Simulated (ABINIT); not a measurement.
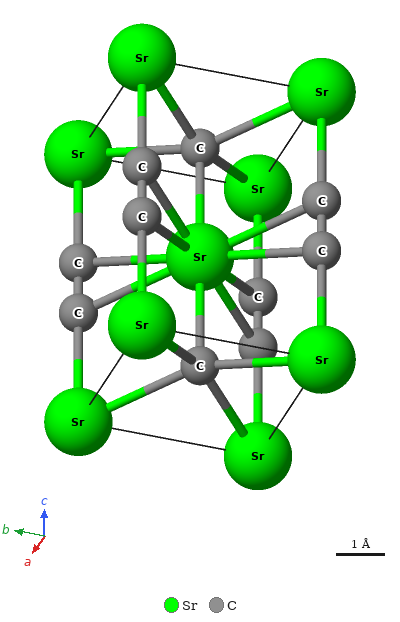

Fig. 1: The input geometry (ball-and-stick view of the cell 2 times as large as that of the calculation, set on its symmetry axes, seen at an oblique angle). An atom can appear more than once, as a periodic image. Near neighbours in the periodic cell (some may lie outside the picture): Sr has 10 C at 2.74 to 2.93 Å; C has 1 C at 1.26 Å and 5 Sr at 2.74 to 2.93 Å.

# SrC2: optical-spectrum calculation (part 1 of 2)

System: SrC2 (I4/mmm, 3 atoms in the cell).
Method: Kohn-Sham DFT of a periodic cell, PBEsol, PseudoDojo NC SR PBEsol v0.4.1 standard, no spin polarisation (ABINIT 10.8.3).

The structure derives from an entry of the Crystallography Open Database.

## Input file
```
# Datasets
ndtset 3

# Pseudopotentials
pp_dirpath "./"
pseudos "Sr.upf, C.upf"

# Structure
acell 8.3616448845 8.3616448845 8.3616448845
rprim
    -0.4577747920     0.4577747920     0.7621577787
     0.4577747920    -0.4577747920     0.7621577787
     0.4577747920     0.4577747920    -0.7621577787
ntypat 2
znucl 38 6
natom 3
typat 1 2 2
chkprim 0
chksymtnons 0
tolsym 1.0e-6
xred
            0.0            0.0            0.0
   0.5935699000   0.5935699000            0.0
   0.4064301000   0.4064301000            0.0

# Plane-wave basis
ecut 41.0
ecutsm 0.5

# k points
ngkpt 10 10 10
nshiftk 1
shiftk 0.0 0.0 0.0
istwfk *1

# Exchange and correlation
ixc -116133

# Bands and occupations
occopt 1

# SCF cycle
nstep 80
diemac 6.0

# Output
iomode 3
prteig 0
prtebands 0

# Dataset 1: ground state
nband1 9
tolvrs1 1.0e-12
prtden1 1
prtwf1 0
kptopt1 1

# Dataset 2: empty bands at fixed density
iscf2 -2
getden2 1
nband2 25
nbdbuf2 4
tolwfr2 1.0e-12
nstep2 120
prtden2 0
kptopt2 1

# Dataset 3: wave functions and velocity matrix elements in the full zone
optdriver3 8
wfk_task3 "wfk_optics_fullbz"
getwfk3 2
nband3 21
kptopt3 1
prtevk3 1
inclvkb3 2
```

## File optic.abi
```
&FILES
 ddkfile_1 = 'runo_DS3_1_EVK.nc',
 ddkfile_2 = 'runo_DS3_2_EVK.nc',
 ddkfile_3 = 'runo_DS3_3_EVK.nc',
 wfkfile = 'runo_DS3_WFK.nc'
/
&PARAMETERS
 broadening = 0.007350,
 domega = 0.002,
 maxomega = 0.8,
 scissor = 0.018375,
 tolerance = 0.002
/
&COMPUTATIONS
 num_lin_comp = 2,
 lin_comp = 11,33,
 num_nonlin_comp = 0
/
```

Machine: 1 thread of Arm Neoverse V2, 24 GiB of memory available, shared host.

Run as:
```bash
abinit run.abi > log 2>&1
optic optic.abi > optic.log 2>&1
```

## The program's output
```
.Version 10.8.3 of ABINIT
 DATASET    1 : space group I4/m m m (#139); Bravais tI (body-center tetrag.)
================================================================================
 Values of the parameters that define the memory need for DATASET  1.
     intxc =       0    ionmov =       0      iscf =       7    lmnmax =       6
     lnmax =       6     mgfft =      50  mpssoang =       3    mqgrid =    3001
     natom =       3  nloc_mem =       1    nspden =       1   nspinor =       1
    nsppol =       1      nsym =      16    n1xccc =    2501    ntypat =       2
    occopt =       1   xclevel =       2
       mpw =        4712          nfft =      125000          nkpt =         102
================================================================================
================================================================================

 DATASET    2 : space group I4/m m m (#139); Bravais tI (body-center tetrag.)
================================================================================
 Values of the parameters that define the memory need for DATASET  2.
     intxc =       0    ionmov =       0      iscf =      -2    lmnmax =       6
     lnmax =       6     mgfft =      50  mpssoang =       3    mqgrid =    3001
     natom =       3  nloc_mem =       1    nspden =       1   nspinor =       1
    nsppol =       1      nsym =      16    n1xccc =    2501    ntypat =       2
    occopt =       1   xclevel =       2
       mpw =        4712          nfft =      125000          nkpt =         102
================================================================================
================================================================================

 DATASET    3 : space group I4/m m m (#139); Bravais tI (body-center tetrag.)
================================================================================
 Values of the parameters that define the memory need for DATASET  3.
     intxc =       0    ionmov =       0      iscf =       7    lmnmax =       6
     lnmax =       6     mgfft =      50  mpssoang =       3    mqgrid =    3001
     natom =       3  nloc_mem =       1    nspden =       1   nspinor =       1
    nsppol =       1      nsym =      16    n1xccc =    2501    ntypat =       2
    occopt =       1   xclevel =       2
       mpw =        4712          nfft =      125000          nkpt =         102
================================================================================
================================================================================

--------------------------------------------------------------------------------
------------- Echo of variables that govern the present computation ------------
--------------------------------------------------------------------------------
 -outvars: echo values of preprocessed input variables --------
            acell      8.3616448845E+00  8.3616448845E+00  8.3616448845E+00 Bohr
              amu      8.76200000E+01  1.20110000E+01
          chkprim           0
      chksymtnons           0
           diemac      6.00000000E+00
             ecut      4.10000000E+01 Hartree
           ecutsm      5.00000000E-01 Hartree
           getden1          0
           getden2          1
           getden3          0
           getwfk1          0
           getwfk2          0
           getwfk3          2
             iscf1          7
             iscf2         -2
             iscf3          7
                       outvar_i_n : Printing only first  50 k-points.
              ixc     -116133
           jdtset        1    2    3
                       outvar_i_n : Printing only first  50 k-points.
         kptrlatt       10    0    0      0   10    0      0    0   10
          kptrlen      7.65550050E+01
            natom           3
            nband1          9
            nband2         25
            nband3         21
           nbdbuf1          0
           nbdbuf2          4
           nbdbuf3          0
           ndtset           3
            ngfft          50      50      50
             nkpt         102
            nstep1         80
            nstep2        120
            nstep3         80
             nsym          16
           ntypat           2
        optdriver1          0
        optdriver2          0
        optdriver3          8
           prtden1          1
           prtden2          0
           prtden3          1
        prtebands           0
           prteig           0
           prtevk1          0
           prtevk2          0
           prtevk3          1
            prtwf1          0
            prtwf2          1
            prtwf3          1
            rprim     -4.5777479200E-01  4.5777479200E-01  7.6215777870E-01
                       4.5777479200E-01 -4.5777479200E-01  7.6215777870E-01
                       4.5777479200E-01  4.5777479200E-01 -7.6215777870E-01
          spgroup         139
           tolsym      1.00000000E-06
           tolvrs1     1.00000000E-12
           tolvrs2     0.00000000E+00
           tolvrs3     0.00000000E+00
           tolwfr1     0.00000000E+00
           tolwfr2     1.00000000E-12
           tolwfr3     0.00000000E+00
            typat      1  2  2
         wfk_task1          0
         wfk_task2          0
         wfk_task3          7
                       outvars : Printing only first  50 k-points.
           xangst      0.0000000000E+00  0.0000000000E+00  0.0000000000E+00
                      -4.0936398427E-17  1.1219593410E-16  4.0034978886E+00
                      -1.3403925330E-16  1.8283219278E-16  2.7412812665E+00
            xcart      0.0000000000E+00  0.0000000000E+00  0.0000000000E+00
                      -7.7358581607E-17  2.1201958788E-16  7.5655145551E+00
                      -2.5329747886E-16  3.4550277135E-16  5.1802708277E+00
             xred      0.0000000000E+00  0.0000000000E+00  0.0000000000E+00
                       5.9356990000E-01  5.9356990000E-01  1.7590098303E-17
                       4.0643010000E-01  4.0643010000E-01  1.2044319317E-17
            znucl       38.00000    6.00000

================================================================================

 chkinp: Checking input parameters for consistency, jdtset=   1.

 chkinp: Checking input parameters for consistency, jdtset=   2.

 chkinp: Checking input parameters for consistency, jdtset=   3.

================================================================================
== DATASET  1 ==================================================================

--- !DatasetInfo
iteration_state: {dtset: 1, }
dimensions: {natom: 3, nkpt: 102, mband: 9, nsppol: 1, nspinor: 1, nspden: 1, mpw: 4712, }
cutoff_energies: {ecut:  41.0, pawecutdg:  -1.0, }
electrons: {nelect:   1.80000000E+01, charge:   0.00000000E+00, occopt:   1.00000000E+00, tsmear:   1.00000000E-02, }
meta: {optdriver: 0, ionmov: 0, optcell: 0, iscf: 7, paral_kgb: 0, }
...

 Real(R)+Recip(G) space primitive vectors, cartesian coordinates (Bohr,Bohr^-1):
 R(1)= -3.8277502  3.8277502  6.3728927  G(1)=  0.0000000  0.1306250  0.0784573
 R(2)=  3.8277502 -3.8277502  6.3728927  G(2)=  0.1306250  0.0000000  0.0784573
 R(3)=  3.8277502  3.8277502 -6.3728927  G(3)=  0.1306250  0.1306250  0.0000000
 Unit cell volume ucvol=  3.7349413E+02 bohr^3
 Angles (23,13,12)=  1.25512776E+02  1.25512776E+02  8.06904121E+01 degrees

 getcut: wavevector=  0.0000  0.0000  0.0000  ngfft=  50  50  50
         ecut(hartree)=     41.000   => boxcut(ratio)=   2.07553

--- Pseudopotential description ------------------------------------------------
- pspini: atom type   1  psp file is ./Sr.upf
  38.00000  10.00000  180301                  znucl, zion, pspdat
12 -116133 2 -1 1834                          pspcod,pspxc,lmax,lloc,mmax
     nproj     2     2     2

- pspini: atom type   2  psp file is ./C.upf
   6.00000   4.00000  180301                  znucl, zion, pspdat
12 -116133 1 -1 1248                          pspcod,pspxc,lmax,lloc,mmax
     nproj     2     2     0

   3.80928561E+02                                ecore*ucvol(ha*bohr**3)
--------------------------------------------------------------------------------

================================================================================

--- !BeginCycle
iteration_state: {dtset: 1, }
solver: {iscf: 7, nstep: 80, nline: 4, wfoptalg: 0, }
tolerances: {tolvrs: 1.00E-12, }
...

     iter   Etot(hartree)      deltaE(h)  residm     vres2
 ETOT  1  -46.047446098734    -4.605E+01 1.358E-01 1.275E+03
 ETOT  2  -46.159411734143    -1.120E-01 6.103E-04 3.942E+02
 ETOT  3  -46.199221867578    -3.981E-02 9.128E-04 3.718E+00
 ETOT  4  -46.199588627279    -3.668E-04 1.603E-05 2.418E-02
 ETOT  5  -46.199591469079    -2.842E-06 4.319E-07 1.204E-03
 ETOT  6  -46.199591559855    -9.078E-08 3.289E-08 1.320E-04
 ETOT  7  -46.199591574265    -1.441E-08 1.423E-09 2.319E-06
 ETOT  8  -46.199591574576    -3.110E-10 2.221E-10 1.908E-08
 ETOT  9  -46.199591574582    -5.883E-12 6.245E-12 6.534E-09
 ETOT 10  -46.199591574584    -2.743E-12 7.684E-13 5.059E-11
 ETOT 11  -46.199591574583     1.762E-12 4.248E-14 5.988E-13

 At SCF step   11       vres2   =  5.99E-13 < tolvrs=  1.00E-12 =>converged.

 Cartesian components of stress tensor (hartree/bohr^3)
  sigma(1 1)= -5.30593315E-09  sigma(3 2)=  0.00000000E+00
  sigma(2 2)= -5.30593315E-09  sigma(3 1)=  0.00000000E+00
  sigma(3 3)=  1.49728133E-08  sigma(2 1)=  0.00000000E+00
```

Run time: the ABINIT run behind this (3 atoms in its input) took 7.1 min of wall time on one thread of Arm Neoverse V2. The machine was shared with other jobs, which can slow a run.
